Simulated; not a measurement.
# SiO2 (P3_121): V_Si-H, q = −3

One charge state (−3) of a complex in SiO2 (P3_121), run in a cell of 72 host atoms with 1 Si taken out and 1 H put in.

Main program and level: unnamed code; plane-wave PAW DFT, r2SCAN and PBEsol; relaxation and single points of a defect supercell at fixed charge in a uniform background.

## (1) Set-up

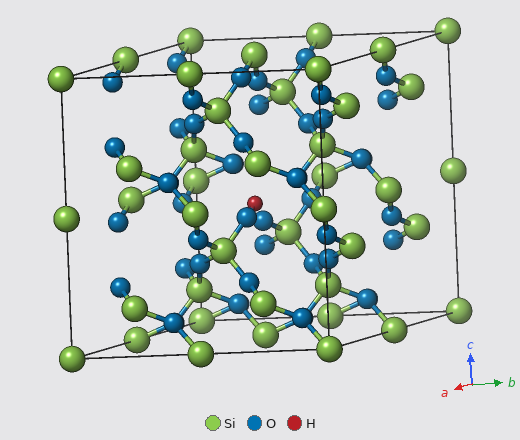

Start, viewed slightly off an axis; silicon green, oxygen blue, hydrogen red. Bonds to atoms that aren't drawn are left out. Some periodic images of atoms are drawn too.

The cell holds 72 atoms: 23 Si, 48 O and 1 H. Its edges and angles: a = 9.842 Å, b = 9.842 Å, c = 10.833 Å, α = 90.0°, β = 90.0°, γ = 120.0°. It derives from SiO2 (space group P3_121). Nearest the centre at fractional (0.266, 0.266, 0.500): H72 at 0.61 Å, O9 at 1.61 Å, O13 at 1.61 Å, O15 at 1.62 Å, O4 at 1.62 Å, Si29 at 3.06 Å, Si37 at 3.06 Å, Si11 at 3.06 Å. The cell carries charge −3.

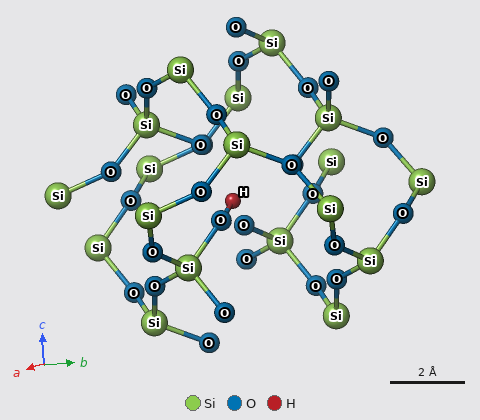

The atoms within 5 Å of the centre.

Structure file:

```xyz
72
Lattice="9.8422 0.0000 0.0000 -4.9211 8.5236 0.0000 0.0000 0.0000 10.8331" Properties=species:S:1:pos:R:3 pbc="T T T"
Si    1.3066    2.2631    0.0000
Si   -1.1539    1.9987    3.6110
Si    2.3079    0.0000    1.8055
O     0.3072    1.7610    4.2497
O     0.7818    3.6474    0.6387
O    -1.0891    3.1152    2.4442
O     1.3715    1.1466    1.1668
O     3.2424    0.6144    2.9723
O     2.7678    2.5008    4.7778
Si   -1.1539    1.9987    9.0276
Si    2.3079    0.0000    7.2220
O     0.3072    1.7610    9.6663
O     0.7818    3.6474    6.0552
O    -1.0891    3.1152    7.8608
O     1.3715    1.1466    6.5833
O     3.2424    0.6144    8.3889
O     2.7678    2.5008   10.1944
Si   -1.1539    6.5249    0.0000
Si   -3.6145    6.2605    3.6110
Si   -0.1527    4.2618    1.8055
O    -2.1533    6.0228    4.2497
O    -1.6787    7.9092    0.6387
O    -3.5496    7.3770    2.4442
O    -1.0891    5.4084    1.1668
O     0.7818    4.8762    2.9723
O     0.3072    6.7626    4.7778
Si   -1.1539    6.5249    5.4165
Si   -3.6145    6.2605    9.0276
Si   -0.1527    4.2618    7.2220
O    -2.1533    6.0228    9.6663
O    -1.6787    7.9092    6.0552
O    -3.5496    7.3770    7.8608
O    -1.0891    5.4084    6.5833
O     0.7818    4.8762    8.3889
O     0.3072    6.7626   10.1944
Si    6.2277    2.2631    0.0000
Si    3.7672    1.9987    3.6110
Si    7.2290    0.0000    1.8055
O     5.2283    1.7610    4.2497
O     5.7029    3.6474    0.6387
O     3.8320    3.1152    2.4442
O     6.2926    1.1466    1.1668
O     8.1635    0.6144    2.9723
O     7.6889    2.5008    4.7778
Si    6.2277    2.2631    5.4165
Si    3.7672    1.9987    9.0276
Si    7.2290    0.0000    7.2220
O     5.2283    1.7610    9.6663
O     5.7029    3.6474    6.0552
O     3.8320    3.1152    7.8608
O     6.2926    1.1466    6.5833
O     8.1635    0.6144    8.3889
O     7.6889    2.5008   10.1944
Si    3.7672    6.5249    0.0000
Si    1.3066    6.2605    3.6110
Si    4.7684    4.2618    1.8055
O     2.7678    6.0228    4.2497
O     3.2424    7.9092    0.6387
O     1.3715    7.3770    2.4442
O     3.8320    5.4084    1.1668
O     5.7029    4.8762    2.9723
O     5.2283    6.7626    4.7778
Si    3.7672    6.5249    5.4165
Si    1.3066    6.2605    9.0276
Si    4.7684    4.2618    7.2220
O     2.7678    6.0228    9.6663
O     3.2424    7.9092    6.0552
O     1.3715    7.3770    7.8608
O     3.8320    5.4084    6.5833
O     5.7029    4.8762    8.3889
O     5.2283    6.7626   10.1944
H     1.8617    2.3532    5.1734
```

Screening for the image-charge correction: ε∞ = (2.49, 2.49, 2.52), ε0 = (4.64, 4.64, 4.86), computed on the host (DFPT, PBEsol, on the r2SCAN cell), and a cell off the functional's own equilibrium shifts the ionic part.

The cell's shortest repeat is 9.8 Å.

Spin is on, and the cell's moment is fixed at 2 μB.

## (2) Geometry, r2SCAN

Each atom starts 0.05 Å or so off its site in a random direction. Forces are taken at one point at (¼, ¼, ¼). The cell holds 3 electrons more than the neutral one, with a uniform background that keeps it neutral on the whole. The moment is locked at 2 μB to get this spin state; other moments, where tried, are runs of their own.

Input file qm3_M2.relax/input.yaml:

```yaml
crystal:
  lattice:
    - [4.92110207, 0.0, 0.0]
    - [-2.46055103, 4.2617994, 0.0]
    - [0.0, 0.0, 5.41653476]
  atoms:
    - { symbol: Si, position: [0.53102872, 0.53102872, 0.0] }
    - { symbol: Si, position: [0.0, 0.46897128, 0.66666667] }
    - { symbol: Si, position: [0.46897128, 0.0, 0.33333333] }
    - { symbol: O, position: [0.26903805, 0.413213, 0.78458424] }
    - { symbol: O, position: [0.586787, 0.85582505, 0.11791757] }
    - { symbol: O, position: [0.14417495, 0.73096195, 0.4512509] }
    - { symbol: O, position: [0.413213, 0.26903805, 0.21541576] }
    - { symbol: O, position: [0.73096195, 0.14417495, 0.5487491] }
    - { symbol: O, position: [0.85582505, 0.586787, 0.88208243] }
  supercell: [2, 2, 2]
  defects:
    - { vacancy: 9 }
    - { interstitial: { symbol: H, position: [0.327192, 0.276084, 0.477557] } }
total_charge: -3
basis:
  ecutwfc: 500
  xc_grid: 2
hamiltonian:
  xc: r2scan
  pseudopotentials: { kind: paw, paw: { folder: soft_1 } }
kpoints:
  mp_grid: { grid: [1, 1, 1], shift: [0.25, 0.25, 0.25] }
magnetization:
  spin_polarized: true
  initial_magnetization: 2
  spin_locking: { lock_magnetization: hard }
scf:
  occupations: { method: fixed }
  max_iter: 100
output:
  forces: true
  charged_corrections:
    epsilon: [2.49, 2.49, 2.52]
    static_epsilon: [4.64, 4.64, 4.86]
    defect_position: [0.265514, 0.265514, 0.5]
relax:
  f_tol: 0.02
  max_steps: 80
  random_displacement: { amplitude: 0.05, seed: 6446 }
checkpoint:
  write: "../qm3_M2.relax.run"
  compress: false
  write_wavefunctions: true
  write_every: 100000
```

Launch:

```console
dft run input.yaml --threads 4 --pin off --max-ram 15073MiB --backend cpu --events-out ev --progress --plain --runs-dir out
```

Numbers of over 12 decimals in the logs are rounded to 6 here.

Log:

```text
[... repeated set-up lines and file paths are left out, and long positions are rounded to six places ...]
Warning: This run holds its total moment fixed (magnetization.spin_locking.lock_magnetization: hard) and mixes its density by anderson or broyden (scf.mixing.algorithm, typed or taken by auto). [...]
Engine: dft, aarch64-unknown-linux-gnu
Pseudopotentials: kind: paw
Pseudopotential: Si, paw, valence charge 4, recommended cutoff 500 eV (meta_gga), soft_1/Si.paw
Pseudopotential: O, paw, valence charge 6, recommended cutoff 500 eV (meta_gga), soft_1/O.paw
Pseudopotential: H, paw, valence charge 1, recommended cutoff 500 eV (meta_gga), soft_1/H.paw
Functional definition: r2SCAN
  parameter k0 = 0.174
  parameter k1 = 0.065
  parameter a1 = 4.9479
  exchange = r2scan_x(k0 = k0, k1 = k1, a1 = a1)
  correlation = r2scan_c
Crystal: 72 atoms, lattice volume = 908.797 Å³
Basis set: ecut = 500 eV, 23025 PW (Γ), exchange–correlation on 144×144×160 points (8 copies of the dense FFT grid, shifted against one another)
Bands: 265, of which v1, the nominal top of the filled ones, is band 192 counted from 1 (191 counted from 0)
Symmetry: 1 space group operations
k-points: 1
Non-local potential: Si, projectors of the file, l = 0: 2, l = 1: 2, l = 2: 1
Non-local potential: O, projectors of the file, l = 0: 2, l = 1: 2, l = 2: 1
Non-local potential: H, projectors of the file, l = 0: 2, l = 1: 1
PAW form: soft (Blöchl's): semilocal exchange-correlation on the pseudo side does not see the compensation charge
PAW frozen core: Si, regenerated for the run's functional (the file was generated under x = pbe(κ = 0.804, μ = 0.219515), c = pbe(β = 0.066725))
PAW frozen core: O, regenerated for the run's functional (the file was generated under x = pbe(κ = 0.804, μ = 0.219515), c = pbe(β = 0.066725))
PAW one-centre angular grid: Si, 302 points (default); XC on 160 Gauss nodes
PAW one-centre angular grid: O, 302 points (default); XC on 160 Gauss nodes
PAW one-centre angular grid: H, 302 points (default); XC on 160 Gauss nodes
Initial density: superposition of atomic densities (chi_scale 0.1, normalization cell, long waves kept (reshape's long-wave potential 0.26 eV rms))
Starting moments: Σ|m| = 2 μB on 72 of 72 sites
Initial wavefunctions: pseudopotential atomic-orbital guess
Functional: x = r2scan, c = r2scan; τ floored in thin density (d = 2e-4 eV/Å³)
SCF iter   1: F=—  HF=-42085.463945 eV  |F-HF|=—  |Δ(HF+E_count)|=         —  Δρ=6.03e-2 (↑5.81e-2 ↓6.03e-2)  dr2=1.16e2  dr2_τ=3.78e0  dr2_m=6.90e-1  M=2.000 μB ∫|m|=2.007 μB  β_m=1.20  ethr=3.10e-3  ⟨swp⟩=5.0  Hψ=1730  notcnv=0  defer=140
preconditioner: auto → Resta (q_TF=auto, 2.363 Å⁻¹)  ε∞=3.0  [insulator: Δε(μ)=0.045 eV  Ē_g=14.923 eV  n_scr=212 (ndim 8)  ℏωp=20.9 eV  f_vac=0.008  ε∞_Penn≈3.0]
spin=Collinear: Resta preconditioning applied to the charge; magnetization (m = ρ↑ − ρ↓) channel mixes plain (no charge-response kernel on spin).
SCF iter   2: F=—  HF=-42066.314186 eV  |F-HF|=—  |Δ(HF+E_count)|=    1.91e1  Δρ=3.04e-2 (↑3.04e-2 ↓3.03e-2)  dr2=3.18e1  dr2_τ=3.51e-1  dr2_m=4.46e-3  M=2.000 μB ∫|m|=2.099 μB  β_m=1.20  ethr=3.10e-3  ⟨swp⟩=3.0  Hψ=945  notcnv=0  defer=141  κ⁻¹=1.0e0(r=1)
SCF iter   3: F=—  HF=-42065.295576 eV  |F-HF|=—  |Δ(HF+E_count)|=    1.02e0  Δρ=2.80e-2 (↑1.59e-2 ↓2.80e-2)  dr2=1.09e1  dr2_τ=2.18e-1  dr2_m=1.10e0  M=2.000 μB ∫|m|=2.229 μB  β_m=1.20  ethr=3.10e-3  ⟨swp⟩=3.0  Hψ=910  notcnv=0  defer=141  κ⁻¹=1.5e-1(r=2)
SCF iter   4: F=—  HF=-42065.458746 eV  |F-HF|=—  |Δ(HF+E_count)|=   1.63e-1  Δρ=1.89e-2 (↑1.38e-2 ↓1.89e-2)  dr2=6.78e0  dr2_τ=8.91e-2  dr2_m=2.11e-1  M=2.000 μB ∫|m|=2.182 μB  β_m=1.20  ethr=2.83e-3  ⟨swp⟩=2.0  Hψ=840  notcnv=0  defer=137  κ⁻¹=1.3e-2(r=3)
SCF iter   5: F=—  HF=-42065.940537 eV  |F-HF|=—  |Δ(HF+E_count)|=   4.82e-1  Δρ=2.29e-2 (↑8.00e-3 ↓2.29e-2)  dr2=6.14e0  dr2_τ=1.47e-1  dr2_m=9.68e-1  M=2.000 μB ∫|m|=2.231 μB  β_m=1.20  ethr=1.77e-3  ⟨swp⟩=3.0  Hψ=779  notcnv=0  defer=141  κ⁻¹=4.2e-3(r=4)
SCF iter   6: F=—  HF=-42065.813539 eV  |F-HF|=—  |Δ(HF+E_count)|=   1.27e-1  Δρ=1.48e-2 (↑5.92e-3 ↓1.48e-2)  dr2=2.80e0  dr2_τ=5.21e-2  dr2_m=3.59e-1  M=2.000 μB ∫|m|=2.188 μB  β_m=1.20  ethr=1.60e-3  ⟨swp⟩=2.0  Hψ=838  notcnv=0  defer=141  κ⁻¹=4.0e-3(r=5)
SCF iter   7: F=—  HF=-42065.717826 eV  |F-HF|=—  |Δ(HF+E_count)|=   9.57e-2  Δρ=9.04e-3 (↑4.54e-3 ↓9.04e-3)  dr2=1.31e0  dr2_τ=1.65e-2  dr2_m=1.06e-1  M=2.000 μB ∫|m|=2.163 μB  β_m=1.20  ethr=7.29e-4  ⟨swp⟩=2.0  Hψ=766  notcnv=0  defer=142  κ⁻¹=7.7e-4(r=6)
SCF iter   8: F=—  HF=-42065.782060 eV  |F-HF|=—  |Δ(HF+E_count)|=   6.42e-2  Δρ=1.77e-2 (↑3.29e-3 ↓1.77e-2)  dr2=3.83e0  dr2_τ=7.25e-2  dr2_m=6.71e-1  M=2.000 μB ∫|m|=2.194 μB  β_m=1.20  ethr=3.40e-4  ⟨swp⟩=2.0  Hψ=768  notcnv=0  defer=142  κ⁻¹=5.0e-4(r=7)
SCF iter   9: F=—  HF=-42065.758600 eV  |F-HF|=—  |Δ(HF+E_count)|=   2.35e-2  Δρ=3.57e-3 (↑1.31e-3 ↓3.57e-3)  dr2=8.07e-2  dr2_τ=1.18e-3  dr2_m=1.98e-2  M=2.000 μB ∫|m|=2.120 μB  β_m=1.20  ethr=3.40e-4  ⟨swp⟩=2.0  Hψ=767  notcnv=0  defer=142  κ⁻¹=4.3e-4(r=8)
SCF iter  10: F=—  HF=-42065.782728 eV  |F-HF|=—  |Δ(HF+E_count)|=   2.41e-2  Δρ=4.45e-3 (↑1.33e-3 ↓4.45e-3)  dr2=1.76e-1  dr2_τ=2.71e-3  dr2_m=3.19e-2  M=2.000 μB ∫|m|=2.131 μB  β_m=1.20  ethr=2.10e-5  ⟨swp⟩=2.5  Hψ=769  notcnv=0  defer=142  κ⁻¹=1.3e-4(r=8)
SCF iter  11: F=—  HF=-42065.799361 eV  |F-HF|=—  |Δ(HF+E_count)|=   1.66e-2  Δρ=2.59e-3 (↑1.21e-3 ↓2.59e-3)  dr2=6.27e-2  dr2_τ=7.20e-4  dr2_m=5.92e-3  M=2.000 μB ∫|m|=2.129 μB  β_m=1.20  ethr=2.10e-5  ⟨swp⟩=2.5  Hψ=692  notcnv=0  defer=142  κ⁻¹=7.3e-5(r=8)
SCF iter  12: F=—  HF=-42065.815593 eV  |F-HF|=—  |Δ(HF+E_count)|=   1.62e-2  Δρ=3.49e-3 (↑5.99e-4 ↓3.49e-3)  dr2=1.42e-1  dr2_τ=2.07e-3  dr2_m=2.58e-2  M=2.000 μB ∫|m|=2.128 μB  β_m=1.20  ethr=1.63e-5  ⟨swp⟩=3.0  Hψ=702  notcnv=0  defer=142  κ⁻¹=5.7e-5(r=8)
SCF iter  13: F=—  HF=-42065.825758 eV  |F-HF|=—  |Δ(HF+E_count)|=   1.02e-2  Δρ=4.22e-3 (↑5.17e-4 ↓4.22e-3)  dr2=2.37e-1  dr2_τ=3.50e-3  dr2_m=3.60e-2  M=2.000 μB ∫|m|=2.130 μB  β_m=1.20  ethr=1.63e-5  ⟨swp⟩=2.5  Hψ=840  notcnv=0  defer=142  κ⁻¹=5.0e-5(r=8)
SCF iter  14: F=—  HF=-42065.827685 eV  |F-HF|=—  |Δ(HF+E_count)|=   1.93e-3  Δρ=4.38e-3 (↑5.77e-4 ↓4.38e-3)  dr2=2.65e-1  dr2_τ=3.94e-3  dr2_m=3.85e-2  M=2.000 μB ∫|m|=2.132 μB  β_m=1.20  ethr=1.63e-5  ⟨swp⟩=2.0  Hψ=395  notcnv=0  defer=137  κ⁻¹=6.2e-6(r=8)
SCF iter  15: F=—  HF=-42065.828725 eV  |F-HF|=—  |Δ(HF+E_count)|=   1.04e-3  Δρ=4.58e-3 (↑5.79e-4 ↓4.58e-3)  dr2=2.89e-1  dr2_τ=4.32e-3  dr2_m=4.22e-2  M=2.000 μB ∫|m|=2.133 μB  β_m=1.20  ethr=1.63e-5  ⟨swp⟩=1.0  Hψ=393  notcnv=0  defer=137  κ⁻¹=8.7e-7(r=8)
[...]
SCF iter   3: F=—  HF=-42069.819687 eV  |F-HF|=—  |Δ(HF+E_count)|=   5.88e-5  Δρ=8.04e-5 (↑7.47e-5 ↓8.04e-5)  dr2=1.45e-4  dr2_τ=2.35e-6  dr2_m=1.72e-6  M=2.000 μB ∫|m|=2.101 μB  β_m=1.20  ethr=1.04e-7  ⟨swp⟩=1.5  Hψ=395  notcnv=0  defer=136  κ⁻¹=4.0e-2(r=2)
SCF iter   4: F=—  HF=-42069.819677 eV  |F-HF|=—  |Δ(HF+E_count)|=   1.06e-5  Δρ=3.42e-5 (↑3.42e-5 ↓2.95e-5)  dr2=2.25e-5  dr2_τ=5.33e-7  dr2_m=4.72e-7  M=2.000 μB ∫|m|=2.101 μB  β_m=1.20  ethr=3.77e-8  ⟨swp⟩=2.0  Hψ=688  notcnv=0  defer=136  κ⁻¹=9.3e-3(r=3)
SCF iter   5: F=—  HF=-42069.820428 eV  |F-HF|=—  |Δ(HF+E_count)|=   7.51e-4  Δρ=5.33e-5 (↑1.72e-5 ↓5.33e-5)  dr2=3.24e-5  dr2_τ=8.28e-7  dr2_m=5.41e-6  M=2.000 μB ∫|m|=2.101 μB  β_m=1.20  ethr=5.87e-9  ⟨swp⟩=3.0  Hψ=690  notcnv=0  defer=136  κ⁻¹=1.4e-3(r=4)
SCF iter   6: F=—  HF=-42069.820428 eV  |F-HF|=—  |Δ(HF+E_count)|=   6.00e-7  Δρ=1.62e-5 (↑1.48e-5 ↓1.62e-5)  dr2=3.98e-6  dr2_τ=8.98e-8  dr2_m=1.12e-7  M=2.000 μB ∫|m|=2.101 μB  β_m=1.20  ethr=5.87e-9  ⟨swp⟩=2.5  Hψ=691  notcnv=0  defer=136  κ⁻¹=3.1e-4(r=5)
SCF iter   7: F=—  HF=-42069.820428 eV  |F-HF|=—  |Δ(HF+E_count)|=   5.08e-7  Δρ=1.16e-5 (↑9.58e-6 ↓1.16e-5)  dr2=1.86e-6  dr2_τ=4.58e-8  dr2_m=9.25e-8  M=2.000 μB ∫|m|=2.101 μB  β_m=1.20  ethr=1.04e-9  ⟨swp⟩=2.0  Hψ=688  notcnv=0  defer=136  κ⁻¹=2.0e-4(r=6)
SCF iter   8: F=—  HF=-42069.820429 eV  |F-HF|=—  |Δ(HF+E_count)|=   6.83e-7  Δρ=2.27e-6 (↑2.21e-6 ↓2.27e-6)  dr2=1.28e-7  dr2_τ=2.27e-9  dr2_m=1.87e-9  M=2.000 μB ∫|m|=2.101 μB  β_m=1.20  ethr=4.86e-10  ⟨swp⟩=2.0  Hψ=690  notcnv=0  defer=136  κ⁻¹=2.0e-5(r=7)
SCF iter   9: F=-42069.820429 eV  HF=-42069.820429 eV  |F-HF|=2.89e-8  |Δ(HF+E_count)|=   5.23e-8  Δρ=1.35e-6 (↑1.22e-6 ↓1.35e-6)  dr2=3.82e-8  dr2_τ=9.33e-10  dr2_m=7.45e-10  M=2.000 μB ∫|m|=2.101 μB  ethr=2.60e-11  ⟨swp⟩=4.0  Hψ=1284  notcnv=0
SCF 16 converged in 9 iterations: F = -42069.820429 eV  dr2 = 3.82e-8
relax step  16: F+E_penalty+E_count = -42069.82042889 eV  Δ(F+E_penalty+E_count) = -1.400e-4 eV  max|allowed force component| = 7.342e-3 eV/Å  Δτ_max = 0.0050 Å  (9 SCF iters, accepted)
NSCF: frozen V_eff on 1 k-points
the band table was solved once a step of the walk had ended and its energy, with any forces and stress, was formed, with the checks that follow a solve (2846 applications of the Hamiltonian). They found nothing against the state; [...]
iter 1 solved again at ethr=9.92e-12 eV; its pass at ethr=3.10e-3 eV (dr2=3.81e-8 eV) is discarded
SCF iter   1: F=—  HF=-42069.820429 eV  |F-HF|=—  |Δ(HF+E_count)|=         —  Δρ=1.35e-6 (↑1.22e-6 ↓1.35e-6)  dr2=3.81e-8  dr2_τ=9.33e-10  dr2_m=7.45e-10  M=2.000 μB ∫|m|=2.101 μB  β_m=1.20  ethr=9.92e-12  ⟨swp⟩=1.0  Hψ=1472  notcnv=0
SCF iter   2: F=-42069.820429 eV  HF=-42069.820429 eV  |F-HF|=1.94e-8  |Δ(HF+E_count)|=   1.48e-8  Δρ=9.30e-7 (↑9.23e-7 ↓9.30e-7)  dr2=2.15e-8  dr2_τ=4.16e-10  dr2_m=2.96e-11  M=2.000 μB ∫|m|=2.101 μB  ethr=9.92e-12  ⟨swp⟩=3.0  Hψ=1073  notcnv=0
SCF 17 converged in 2 iterations: F = -42069.820429 eV  dr2 = 2.15e-8
NSCF: frozen V_eff on 1 k-points
the band table was solved once a step of the walk had ended and its energy, with any forces and stress, was formed, with the checks that follow a solve (1825 applications of the Hamiltonian). They found nothing against the state; [...]
SCF converged after 2 iterations
Stability not checked: this state was not tested for a lower state beside it, because the mixer in use, unlike msr1, does not test its closes by its own steps (another_mixer; see scf.mixing.algorithm and scf.lower_state_search)
Magnetization: 2.0000 μB (193.0000 up, 191.0000 down)
Absolute magnetization: 2.1009 μB (∫|ρ↑−ρ↓|, with the PAW one-centre terms)
Spin contamination: 0.0070 ħ² per cell (⟨S²⟩ above its minimum at these occupations)
Per-site moments (μB) at R_I (Å): [(0.00178924, 0.664667), (0.00140292, 0.655426), (0.00186596, 0.663220), [... 69 left out ...]
Free energy (F): -42069.820429 eV
Harris-Foulkes:  -42069.820429 eV  (|F-HF|=1.94e-8)
Internal energy: -42069.820429 eV  (E = F + TS)
E sigma→0 (E₀):  -42069.820429 eV
Fermi energy:    6.769324 (↑ 9.037411, ↓ 3.686078) eV
--- Per-component energies (eV) ---
  E_band       = -1965.338354
  E_kinetic    = 9389.419224
  E_local      = -23349.030120  (includes V_loc(G=0)·N_el)
  E_nonlocal   = 2976.627113
  E_hartree    = 8553.989780
  E_xc         = -4698.410204
  E_vxc        = -6214.472442  (∫ρ·V_xc dr)
  E_paw        = -19883.942900  (= ΣΔE_a)
  E_vpaw       = -2265.336677  (= ΣTr[D̂ρ^β])
  E_aug_tail   = 0.013515  (compensation charges beyond the density's cutoff)
  E_vtau       = 389.461112  (kinetic-family band-sum trace: ∫τ·v_τ [+ j·A + Jᵃ·Aᵃ] dr)
  E_ewald      = -15055.195702
  E_core_change = -3.291135  (= ΣΔE_core)
  E_smearing   = -0.000000  (= −TS)
  E_closure    = 0.000000  (closes the sum)
  E_deformation_potential = -34.823560  (in the stress; not in F)
  Σ components = -42069.820429   (vs F -42069.820429, Δ=0.00e0)
--- Forces (eV/Å), atoms counted from 1 ---
  atom   1  Si    -0.00103931     0.00132707     0.00035470
  atom   2  Si     0.00347290    -0.00053182     0.00345744
  [... 1 atom left out ...]
  atom   4  O     -0.00068341     0.00097618    -0.00112814
  [... 4 atoms left out ...]
  atom   9  O     -0.00512256     0.00355493    -0.00190013
  [... 1 atom left out ...]
  atom  11  Si    -0.00675318     0.00659859    -0.00476008
  [... 1 atom left out ...]
  atom  13  O      0.00083002     0.00520774     0.00434633
  [... 1 atom left out ...]
  atom  15  O      0.00705022    -0.00739808     0.00124261
  [... 13 atoms left out ...]
  atom  29  Si     0.00430181     0.00057511    -0.00194111
  [... 7 atoms left out ...]
  atom  37  Si    -0.00036956     0.00338985     0.00023302
  [... 6 atoms left out ...]
  atom  44  O     -0.00387268    -0.00096590    -0.00011908
  [... 27 atoms left out ...]
  atom  72  H      0.00406466    -0.00634337    -0.00044213
  max |Σ_I F_I| component: 1.79e-3 eV/Å
--- Charged-cell corrections in eV (Makov–Payne, q = -3.000 e, ε = [4.640, 4.640, 4.860]) ---
  F (periodic)     = -42069.820429  (uncorrected; the corrections below are reported, never added to it)
  E_corr1          = +4.031771  (monopole, q²α_M/2ε̄L, of the cell on which ε is isotropic)
  F Makov-Payne    = -42065.788658  (F + E_corr1; no measured alignment; for a localised charge, not one spread in a band: unchecked)
  no potential alignment in this run, which stands beside a crystal: run the host's input off dft write-host-input, and read the two finished runs by dft place-levels (neither reads a slab, a wire or a sheet, whose cell leaves a vacuum)
--- Band table (eV) ---
  k-point 0 ↑: bands = ["-18.5621", "-18.3987", "-18.3925", "-18.3357", [... 257 left out ...] "14.6918", "14.7347", "14.7726", "14.8071"]
  k-point 0 ↓: bands = ["-18.5436", "-18.3803", "-18.3750", "-18.3172", [... 257 left out ...] "14.7599", "14.8025", "14.8321", "14.8736"]
--- Relaxed structure (16 steps of the walk, 16 accepted, 0 SCFs on fresh bases) ---
  F+E_penalty+E_count = -42069.82042889 eV   max|allowed force component| = 7.342e-3 eV/Å
  atoms:
    - { symbol: Si, position: [0.260995, 0.261238, -0.000735] }
    - { symbol: Si, position: [0.007992, 0.216715, 0.345390] }
    [... 1 atom left out ...]
    - { symbol: O, position: [0.130497, 0.165771, 0.388184] }
    [... 4 atoms left out ...]
    - { symbol: O, position: [0.463488, 0.319666, 0.460472] }
    [... 1 atom left out ...]
    - { symbol: Si, position: [0.217620, 0.005091, 0.655081] }
    [... 1 atom left out ...]
    - { symbol: O, position: [0.323744, 0.464374, 0.539379] }
    [... 1 atom left out ...]
    - { symbol: O, position: [0.167917, 0.128271, 0.611028] }
    [... 13 atoms left out ...]
    - { symbol: Si, position: [0.250526, 0.503073, 0.650935] }
    [... 7 atoms left out ...]
    - { symbol: Si, position: [0.502634, 0.247986, 0.344859] }
    [... 6 atoms left out ...]
    - { symbol: O, position: [0.931289, 0.279488, 0.448972] }
    [... 27 atoms left out ...]
    - { symbol: H, position: [0.391885, 0.362915, 0.485697] }
```

Wall time 13 min (4 threads of Arm Neoverse V2, shared host); peak memory 3.6 GiB; 51 min of CPU time.

(Part 1 of 2 ends here.)

[Logs are printed without paths, hosts, clocks, repeated set-up lines and the standing remarks that a program may print on its own settings, such as how far it seeks lower states.]

[Hosts, paths, dates, database ids (printed as entryN), source tags and the programs' standing remarks are cut or masked in the printed files.]

[A defect's name tells the site on which it was built; relaxed atoms can leave that site.]

[For some hosts the program warned that the k-mesh of the response run may be too coarse for force constants and the static dielectric constant; such warnings are not shown here.]
